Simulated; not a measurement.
# GeS (Pnma): G0W0 against the exchange fraction of its start

Wanted: the sensitivity of G0W0 for GeS (Pnma) to the exact-exchange fraction.

Method: G0W0 on a series of starts, plane waves, PAW.

**The experiments to reproduce.**

- Gap 1.78 eV: optical gap: neutral exciton X, direct transition at Gamma, polarized along armchair; exciton binding not added; photoluminescence and reflectance contrast; 5 K; bulk crystal (“Anisotropic Optical and Vibrational Properties of GeS”, 2021, pmc:8624986).

- Gap 1.778 eV: optical gap: free neutral exciton (X) energy extrapolated to 0 K, armchair polarized, from PL; temperature-dependent photoluminescence, O'Donnell fit; 0 K; bulk crystal (about 50 nm thick flake encapsulated in h-BN) (“Optical properties of orthorhombic germanium sulfide: Unveiling the Anisotropic Nature of Wannier Exciton”, 2023, arxiv:2305.00174).

**1. Set-up**

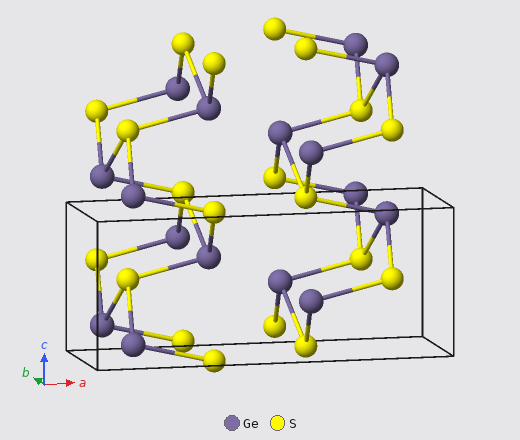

The starting structure, seen slightly off an axis (germanium purple, sulfur yellow). 1×2×2 cells are drawn. Some periodic images of atoms are drawn too.

The cell and positions come from the Crystallography Open Database and are kept as given unless a step says otherwise.

**2. Start PBE**

G0W0 replaces the xc potential by the self-energy, built once from these orbitals. Only a window of levels is corrected, while the sums run over the empty bands that the input names. This step takes PAW set soft_1 files.

This step: G0W0 on PBE, plane waves, PAW; PAW set soft_1.

Input file input.yaml:

```yaml
crystal:
  lattice:
    - [10.481, 0.0, 0.0]
    - [0.0, 3.646, 0.0]
    - [0.0, 0.0, 4.299]
  atoms:
    - { symbol: Ge, position: [0.1221, 0.25, 0.1277] }
    - { symbol: Ge, position: [0.3779, 0.75, 0.6277] }
    - { symbol: Ge, position: [0.6221, 0.25, 0.3723] }
    - { symbol: Ge, position: [0.8779, 0.75, 0.8723] }
    - { symbol: S, position: [0.8495, 0.25, 0.5023] }
    - { symbol: S, position: [0.6505, 0.75, 0.0023] }
    - { symbol: S, position: [0.3495, 0.25, 0.9977] }
    - { symbol: S, position: [0.1505, 0.75, 0.4977] }
kpoints:
  mp_grid: { grid: [2, 4, 4] }
hamiltonian:
  xc: pbe
  pseudopotentials: { kind: paw, paw: { folder: soft_1 } }
scf:
  occupations: { method: fixed }
gw:
  n_empty_bands: 685
  ecut_chi: 150.0
  qp_bands: [v2, c2]
  qp_kpoints: band_edges
  screening: { model: contour_deformation }
```

Command:

```bash
> dft run input.yaml --threads 3 --pin off --max-ram 92160MiB --backend cuda --events-out ev --progress --plain --runs-dir out --devices 1 --max-vram 13GiB
```

Numbers of over 12 decimals in the logs are rounded to 6 here.

The log of the run:

```text
GPUs: using 1 of 1 available (devices: 1).
Engine: dft, x86_64-unknown-linux-gnu
Pseudopotentials: kind: paw
Pseudopotential: Ge, paw, valence charge 14, recommended cutoff 420 eV (normal), soft_1/Ge.paw
Pseudopotential: S, paw, valence charge 6, recommended cutoff 420 eV (normal), soft_1/S.paw
Functional definition: PBE
  parameter kappa = 0.804
  parameter beta = 0.066725
  exchange = pbe_x(kappa = kappa, mu = beta*pi^2/3)
  correlation = pbe_c(beta = beta)
device memory: the entry about to start is reckoned to put 2.4 GiB on a device that reports 35.7 GiB free (of which the cap on the GPU budget leaves the run 13.0 GiB)
GPU FFT provider: cuFFT
GPU libraries: cuBLAS 13.8.2, cuFFT 12.4.0, cuSOLVER 12.3.4
Crystal: 8 atoms, lattice volume = 164.281 Å³
Basis set: ecut = 420 eV, 3225 PW (Γ)
Bands: 48, of which v1, the nominal top of the filled ones, is band 40 counted from 1 (39 counted from 0)
Symmetry: 8 space group operations
Space group: Pnma (ITA 62), of the structure as read, at distance tolerance 5.5e-5 Å
k-points: 18 of 32
Non-local potential: Ge, projectors of the file, l = 0: 2, l = 1: 2, l = 2: 3, l = 3: 1
Non-local potential: S, projectors of the file, l = 0: 2, l = 1: 2, l = 2: 1
PAW form: soft (Blöchl's): semilocal exchange-correlation on the pseudo side does not see the compensation charge
PAW one-centre angular grid: Ge, 590 points (default); XC on 64 Gauss nodes
PAW one-centre angular grid: S, 110 points (default); XC on 64 Gauss nodes
Initial density: superposition of atomic densities (chi_scale 0.1, normalization cell, long waves kept (reshape's long-wave potential 0.02 eV rms))
Initial wavefunctions: pseudopotential atomic-orbital guess
GPU buffer pool allocated for 54000 grid points (all kernels)
GPU transforms: local potential and band sums: pruned to the plane-wave sphere, on 72×25×30
Functional: x = pbe(κ = 0.804, μ = 0.219515), c = pbe(β = 0.066725)
SCF iter   1: F=—  HF=-20790.543184 eV  |F-HF|=—  |Δ(HF+E_count)|=         —  Δρ=2.98e-2  dr2=1.20e0  ethr=3.10e-3  ⟨swp⟩=5.0  Hψ=2965  notcnv=0  defer=90
preconditioner: auto → Resta (q_TF=auto, 2.420 Å⁻¹)  ε∞=3.0  [insulator: Δε(μ)=1.199 eV  Ē_g=18.537 eV  n_scr=44 (ndim 8)  ℏωp=25.9 eV  f_vac=0.000  ε∞_Penn≈3.0]
SCF iter   2: F=—  HF=-20790.320226 eV  |F-HF|=—  |Δ(HF+E_count)|=   2.23e-1  Δρ=1.56e-2  dr2=3.13e-1  ethr=1.51e-3  ⟨swp⟩=2.0  Hψ=1054  notcnv=0  defer=98
SCF iter   3: F=—  HF=-20790.288265 eV  |F-HF|=—  |Δ(HF+E_count)|=   3.20e-2  Δρ=2.66e-3  dr2=9.96e-3  ethr=3.91e-4  ⟨swp⟩=3.1  Hψ=1573  notcnv=0  defer=100
SCF iter   4: F=—  HF=-20790.285274 eV  |F-HF|=—  |Δ(HF+E_count)|=   2.99e-3  Δρ=1.08e-3  dr2=1.67e-3  ethr=1.24e-5  ⟨swp⟩=2.9  Hψ=1603  notcnv=0  defer=102
SCF iter   5: F=—  HF=-20790.285809 eV  |F-HF|=—  |Δ(HF+E_count)|=   5.35e-4  Δρ=3.26e-4  dr2=1.62e-4  ethr=2.08e-6  ⟨swp⟩=2.0  Hψ=1567  notcnv=0  defer=102
SCF iter   6: F=—  HF=-20790.285935 eV  |F-HF|=—  |Δ(HF+E_count)|=   1.26e-4  Δρ=1.15e-4  dr2=1.99e-5  ethr=2.03e-7  ⟨swp⟩=2.4  Hψ=1313  notcnv=0  defer=92
SCF iter   7: F=—  HF=-20790.285957 eV  |F-HF|=—  |Δ(HF+E_count)|=   2.18e-5  Δρ=2.76e-5  dr2=1.46e-6  ethr=2.49e-8  ⟨swp⟩=2.0  Hψ=1224  notcnv=0  defer=68
SCF iter   8: F=-20790.285958 eV  HF=-20790.285958 eV  |F-HF|=5.75e-8  |Δ(HF+E_count)|=   1.16e-6  Δρ=6.43e-6  dr2=5.60e-8  ethr=1.25e-10  ⟨swp⟩=10.1  Hψ=3797  notcnv=0
SCF 1 converged in 8 iterations: F = -20790.285958 eV  dr2 = 5.60e-8
[...]
device memory: the entry about to start is reckoned to put 2.9 GiB (of the 3.0 GiB reckoned in all, the device holds 0.1 GiB already) on a device that reports 40.9 GiB free (of which the cap on the GPU budget leaves the run 12.9 GiB)
NSCF: frozen V_eff on 18 k-points
[...]
device memory: the entry about to start is reckoned to put 6.5 GiB on a device that reports 44.3 GiB free (of which the cap on the GPU budget leaves the run 13.0 GiB)
NSCF: frozen V_eff on 18 k-points
G₀W₀ screening: q 1/18
[... further progress lines ...]
SCF converged after 8 iterations
Free energy (F): -20790.285958 eV
Harris-Foulkes:  -20790.285958 eV  (|F-HF|=5.75e-8)
Internal energy: -20790.285958 eV  (E = F + TS)
E sigma→0 (E₀):  -20790.285958 eV
Fermi energy:    7.550499 eV
--- Per-component energies (eV) ---
  E_band       = -600.763070
  E_kinetic    = 787.243233
  E_local      = -9396.406198  (includes V_loc(G=0)·N_el)
  E_nonlocal   = 990.289820
  E_hartree    = 4385.479140
  E_xc         = -643.642053
  E_vxc        = -591.691747  (∫ρ·V_xc dr)
  E_paw        = -10463.173431  (= ΣΔE_a)
  E_vpaw       = -1161.150910  (= ΣTr[D̂ρ^β])
  E_aug_tail   = 0.000069  (compensation charges beyond the density's cutoff)
  E_ewald      = -6450.076537
  E_smearing   = -0.000000  (= −TS)
  E_closure    = 0.000000  (closes the sum)
  Σ components = -20790.285958   (vs F -20790.285958, Δ=0.00e0)
--- Band table (eV; the first three rows and the last of 18) ---
  k-point 0: bands = [... 36 lower, 5.8883, 6.7008, 6.7097, 7.5505, 8.6770, 10.1295, 10.3367, 10.6053, ... 4 higher]
  k-point 1: bands = [... 36 lower, 5.9345, 6.5088, 7.2950, 7.4668, 9.0768, 9.4518, 10.0103, 10.3506, ... 4 higher]
  k-point 2: bands = [... 36 lower, 6.5990, 6.5990, 7.3677, 7.3677, 9.2867, 9.2867, 10.1560, 10.1560, ... 4 higher]
  k-point 17: bands = [... 36 lower, 6.1142, 6.1142, 6.1142, 6.1142, 10.3934, 10.3934, 10.3934, 10.3934, ... 4 higher]
--- G₀W₀: contour deformation, 7 samples at zero and on the imaginary axis and 1 off it, 32 q-points, 685 empty bands' worth ---
  eigenvalues of the whole cell's RPA ε∞ on this k-mesh (on a slab, of 1 + 4πα/V) = 11.0543, 11.5782, 16.0271; static W/v taken at q = 0 is 0.080495
  bands read: the sum over 725 bands ends inside a degenerate multiplet in 14 slots, whose members it reads at an even weight; the widest, k=15: bands 725 to 728 (counted from 1) at 1/4 each
  gw.qp_kpoints: band_edges: 10 of 18 stored k-points solved, in 1 pass; an edge of the gap read off the rows below is read off those points alone
    valence top: of the k-points left out ik 10 came nearest to being solved in a further pass, in band 40 (counted from 1, as in the quasiparticle table): it holds the edge there only if its correction is more favourable than any solved in that band by at least 0.576 eV; those differ by 0.143 eV
    conduction bottom: of the k-points left out ik 7 came nearest to being solved in a further pass, in band 42 (counted from 1, as in the quasiparticle table): it holds the edge there only if its correction is more favourable than any solved in that band by at least 0.566 eV; those differ by 0.068 eV
    ik  band        ε_KS         Σx   Σc(E_QP)       V_xc       Z   E_QP_lin       E_QP  E_QP is
     0    39      6.7097   -16.7417     1.6492   -14.5675  0.7381     6.1789     6.1848  root
     0    40      7.5505   -16.9981     1.0794   -15.4685  0.7475     7.0973     7.1002  root
     0    41      8.6770    -8.5098    -3.6619   -12.1722  0.7742     8.6775     8.6775  root
     0    42     10.1295    -7.7688    -4.1756   -11.9580  0.7652    10.1431    10.1431  root
     1    39      7.2950   -16.8304     1.0486   -15.3374  0.7479     6.8476     6.8506  root
     1    40      7.4668   -17.0271     0.9863   -15.5940  0.7485     7.0172     7.0200  root
     1    41      9.0768    -8.4528    -3.8277   -12.3164  0.7715     9.1127     9.1127  root
     1    42      9.4518    -9.1405    -3.9925   -13.1846  0.7717     9.5034     9.5034  root
     2    39      7.3677   -16.3648     0.5958   -15.3687  0.7546     6.9652     6.9673  root
     2    40      7.3677   -16.3648     0.5958   -15.3687  0.7546     6.9652     6.9673  root
     2    41      9.2867    -9.5734    -3.7733   -13.3749  0.7696     9.3149     9.3149  root
     2    42      9.2867    -9.5734    -3.7733   -13.3749  0.7696     9.3149     9.3149  root
     3    39      6.9620   -16.2722     1.2214   -14.5367  0.7467     6.4433     6.4480  root
     3    40      7.2098   -16.7444     1.0049   -15.2497  0.7503     6.7164     6.7200  root
[...]
12    42      9.4171    -8.9005    -3.8598   -12.7959  0.7672     9.4527     9.4527  root
    15    39      6.0693   -15.8792     1.4020   -13.9342  0.7419     5.5201     5.5264  root
    15    40      6.0693   -15.8792     1.4020   -13.9342  0.7419     5.5201     5.5264  root
    15    41      9.3865    -9.1252    -3.8659   -13.0208  0.7681     9.4161     9.4161  root
    15    42      9.3865    -9.1252    -3.8659   -13.0208  0.7681     9.4161     9.4161  root
```

It took 76 s on 1 × NVIDIA H100 80GB HBM3 (shared by 6 runs) with 3 threads of AMD EPYC 7R13 (Zen 3), shared host; peak memory 3.1 GiB.

Numbers from this step:

- bands summed: 725
- RPA ε∞ on this mesh (eigenvalues): 11.05, 11.58, 16.03
- plane waves in the screening matrix: 695
- q-points in the mesh: 32
- G0W0 gap on the mesh: 1.577 eV
- k of the valence top: 0, 0, 0
- k of the conduction bottom: 0, 0, 0
- starting gap on the mesh: 1.126 eV
- Z at the valence top: 0.7475
- Z at the conduction bottom: 0.7742
- least direct G0W0 gap on the computed points: 1.577 eV

The gap on the mesh goes from 1.13 eV to 1.58 eV, a correction of +0.45 eV. Between the two edge states, bare exchange in place of the xc potential would open the gap by 5.19 eV, and correlation takes back 4.74 eV.

**3. Start PBE with 10 % screened exact exchange**

The share of exact exchange in the start is moved, to follow start and result together. These starts are built on PBE, whatever the semilocal base run was.

This step: G0W0 on PBE, screened, (fraction 0.1, omega 0.2078 1/A), plane waves, PAW; PAW set soft_1.

Changes to input.yaml since step 2:

```diff
@@ -17,3 +17,6 @@
 hamiltonian:
-  xc: pbe
+  xc:
+    exchange: pbe
+    correlation: pbe
+    exx: { coeff: 0.1, omega: 0.2078 }
   pseudopotentials: { kind: paw, paw: { folder: soft_1 } }
```

The log of the run:

```text
GPUs: using 1 of 1 available (devices: 1).
[...]
davidson cushion auto → on  (no smearing: the cushion is to keep the highest requested band from converging to the state above it; pin scf.eigensolver.cushion to override)
[...]
GPU FFT provider: cuFFT
GPU libraries: cuBLAS 13.8.2, cuFFT 12.4.0, cuSOLVER 12.3.4
Crystal: 8 atoms, lattice volume = 164.281 Å³
Basis set: ecut = 420 eV, 3225 PW (Γ)
Bands: 48, of which v1, the nominal top of the filled ones, is band 40 counted from 1 (39 counted from 0)
Symmetry: 8 space group operations
[...]
k-points: 18 of 32
[...]
GPU buffer pool allocated for 54000 grid points (all kernels)
[...]
SCF iter   1: F=—  HF=-20790.358396 eV  |F-HF|=—  |Δ(HF+E_count)|=         —  Δρ=2.96e-2  dr2=1.20e0  ethr=1.00e-1  ⟨swp⟩=4.4  Hψ=2534  notcnv=0
[...]
0    39      6.5232   -16.6072     1.3811   -14.8184  0.7533     6.1127     6.1156  root
     0    40      7.4147   -17.0080     1.0630   -15.5815  0.7590     7.0496     7.0513  root
     0    41      8.7651    -8.3846    -3.6495   -12.0017  0.7843     8.7327     8.7327  root
     0    42     10.2472    -7.5829    -4.1370   -11.6771  0.7762    10.2044    10.2043  root
     1    39      7.1582   -16.8005     1.0159   -15.4264  0.7597     6.7983     6.7999  root
     1    40      7.3365   -17.0168     0.9555   -15.6963  0.7603     6.9698     6.9715  root
     1    41      9.1835    -8.3298    -3.8028   -12.1219  0.7818     9.1728     9.1728  root
     1    42      9.5736    -9.0250    -3.9753   -12.9972  0.7817     9.5704     9.5704  root
[...]
15    39      5.8842   -15.8735     1.3592   -14.0831  0.7539     5.4497     5.4531  root
    15    40      5.8842   -15.8735     1.3592   -14.0831  0.7539     5.4497     5.4531  root
    15    41      9.4934    -8.9695    -3.8419   -12.7930  0.7785     9.4749     9.4749  root
    15    42      9.4934    -8.9695    -3.8419   -12.7930  0.7785     9.4749     9.4749  root
[key lines of the parts left out:]
Free energy (F): -20792.261833 eV
Fermi energy:    7.414660 eV
```

Run time: 2.7 min. Hardware: 1 × NVIDIA H100 80GB HBM3 (shared by 6 runs) with 3 threads; peak memory 3.5 GiB.

Numbers from this step:

```
bands summed                                 : 725
RPA ε∞ on this mesh (eigenvalues)            : 9.993, 10.46, 13.67
plane waves in the screening matrix          : 695
q-points in the mesh                         : 32
G0W0 gap on the mesh                         : 1.681 eV
k of the valence top                         : 0, 0, 0
k of the conduction bottom                   : 0, 0, 0
starting gap on the mesh                     : 1.350 eV
Z at the valence top                         : 0.7590
Z at the conduction bottom                   : 0.7843
least direct G0W0 gap on the computed points : 1.681 eV
```

Against the run with 2×4×4 mesh, 685 empty bands, screening to 150 eV, PAW set soft_1 files on PBE, the gap moves by +0.10 eV, while the start moved by +0.22 eV.

**4. Start PBE with 15 % screened exact exchange**

This step: G0W0 on PBE, screened, (fraction 0.15, omega 0.2078 1/A), plane waves, PAW; PAW set soft_1.

Changes to input.yaml since step 3:

```diff
@@ -20,3 +20,3 @@
     correlation: pbe
-    exx: { coeff: 0.1, omega: 0.2078 }
+    exx: { coeff: 0.15, omega: 0.2078 }
   pseudopotentials: { kind: paw, paw: { folder: soft_1 } }
```

The log of the run:

```text
GPUs: using 1 of 1 available (devices: 1).
[...]
GPU FFT provider: cuFFT
GPU libraries: cuBLAS 13.8.2, cuFFT 12.4.0, cuSOLVER 12.3.4
Crystal: 8 atoms, lattice volume = 164.281 Å³
Basis set: ecut = 420 eV, 3225 PW (Γ)
Bands: 48, of which v1, the nominal top of the filled ones, is band 40 counted from 1 (39 counted from 0)
Symmetry: 8 space group operations
[...]
k-points: 18 of 32
[...]
1    41      9.2389    -8.2701    -3.7891   -12.0239  0.7866     9.2036     9.2036  root
     1    42      9.6375    -8.9688    -3.9653   -12.9010  0.7864     9.6045     9.6044  root
[...]
15    39      5.7901   -15.8712     1.3389   -14.1604  0.7595     5.4159     5.4182  root
    15    40      5.7901   -15.8712     1.3389   -14.1604  0.7595     5.4159     5.4182  root
    15    41      9.5486    -8.8934    -3.8290   -12.6787  0.7834     9.5049     9.5049  root
    15    42      9.5486    -8.8934    -3.8290   -12.6787  0.7834     9.5049     9.5049  root
[key lines of the parts left out:]
Free energy (F): -20793.285456 eV
Fermi energy:    7.344736 eV
```

The job ended after 3.5 min (1 × NVIDIA H100 80GB HBM3 (shared by 6 runs) with 3 threads; peak memory 3.5 GiB; 4.7 min of CPU time).

This step gave:

```
bands summed                                 : 725
RPA ε∞ on this mesh (eigenvalues)            : 9.521, 9.963, 12.71
plane waves in the screening matrix          : 695
G0W0 gap on the mesh                         : 1.733 eV
k of the valence top                         : 0, 0, 0
k of the conduction bottom                   : 0, 0, 0
starting gap on the mesh                     : 1.467 eV
least direct G0W0 gap on the computed points : 1.733 eV
```

Against the run with 2×4×4 mesh, 685 empty bands, screening to 150 eV, PAW set soft_1 files on PBE with 10 % screened exact exchange, the gap moves by +0.05 eV, while the start moved by +0.12 eV.

**5. Start PBE with 30 % screened exact exchange**

This step: G0W0 on PBE, screened, (fraction 0.3, omega 0.2078 1/A), plane waves, PAW; PAW set soft_1.

Changes to input.yaml since step 4:

```diff
@@ -20,3 +20,3 @@
     correlation: pbe
-    exx: { coeff: 0.15, omega: 0.2078 }
+    exx: { coeff: 0.3, omega: 0.2078 }
   pseudopotentials: { kind: paw, paw: { folder: soft_1 } }
```

The log of the run:

```text
GPUs: using 1 of 1 available (devices: 1).
[...]
GPU FFT provider: cuFFT
GPU libraries: cuBLAS 13.8.2, cuFFT 12.4.0, cuSOLVER 12.3.4
Crystal: 8 atoms, lattice volume = 164.281 Å³
Basis set: ecut = 420 eV, 3225 PW (Γ)
Bands: 48, of which v1, the nominal top of the filled ones, is band 40 counted from 1 (39 counted from 0)
Symmetry: 8 space group operations
[...]
k-points: 18 of 32
[...]
1    41      9.4134    -8.0970    -3.7441   -11.7264  0.8002     9.2989     9.2988  root
     1    42      9.8407    -8.8052    -3.9301   -12.6033  0.7996     9.7088     9.7086  root
[...]
15    39      5.5017   -15.8654     1.2812   -14.4028  0.7754     5.3197     5.3202  root
    15    40      5.5017   -15.8654     1.2812   -14.4028  0.7754     5.3197     5.3202  root
    15    41      9.7212    -8.6713    -3.7870   -12.3344  0.7972     9.5974     9.5972  root
    15    42      9.7212    -8.6713    -3.7870   -12.3344  0.7972     9.5974     9.5972  root
[key lines of the parts left out:]
Free energy (F): -20796.495490 eV
Fermi energy:    7.127193 eV
```

The job ended after 3.2 min (1 × NVIDIA H100 80GB HBM3 (shared by 6 runs) with 3 threads; peak memory 3.5 GiB).

This step gave:

* bands summed: 725
* RPA ε∞ on this mesh (eigenvalues): 8.302, 8.706, 10.45
* plane waves in the screening matrix: 695
* G0W0 gap on the mesh: 1.890 eV
* k of the valence top: 0, 0, 0
* k of the conduction bottom: 0, 0, 0
* starting gap on the mesh: 1.833 eV
* least direct G0W0 gap on the computed points: 1.890 eV

Against the run with 2×4×4 mesh, 685 empty bands, screening to 150 eV, PAW set soft_1 files on PBE with 15 % screened exact exchange, the gap moves by +0.16 eV, while the start moved by +0.37 eV.

(Part 1 of 2 ends here.)

[Paths, hosts, dates, memory and timing lines, banners, echoed tables and standing remarks are left out of the program output.]

[Logs are printed without paths, hosts, clocks, repeated set-up lines and the standing remarks that a program may print on its own settings, such as how far it seeks lower states.]

[Runs of the session that timed out or met a known fault of the program may be left out.]

[Cells called generated may have been cut or substituted from an entry of the Crystallography Open Database or the Materials Project.]

[Hosts, paths, dates, database ids (printed as entryN), source tags and the programs' standing remarks are cut or masked in the printed files.]
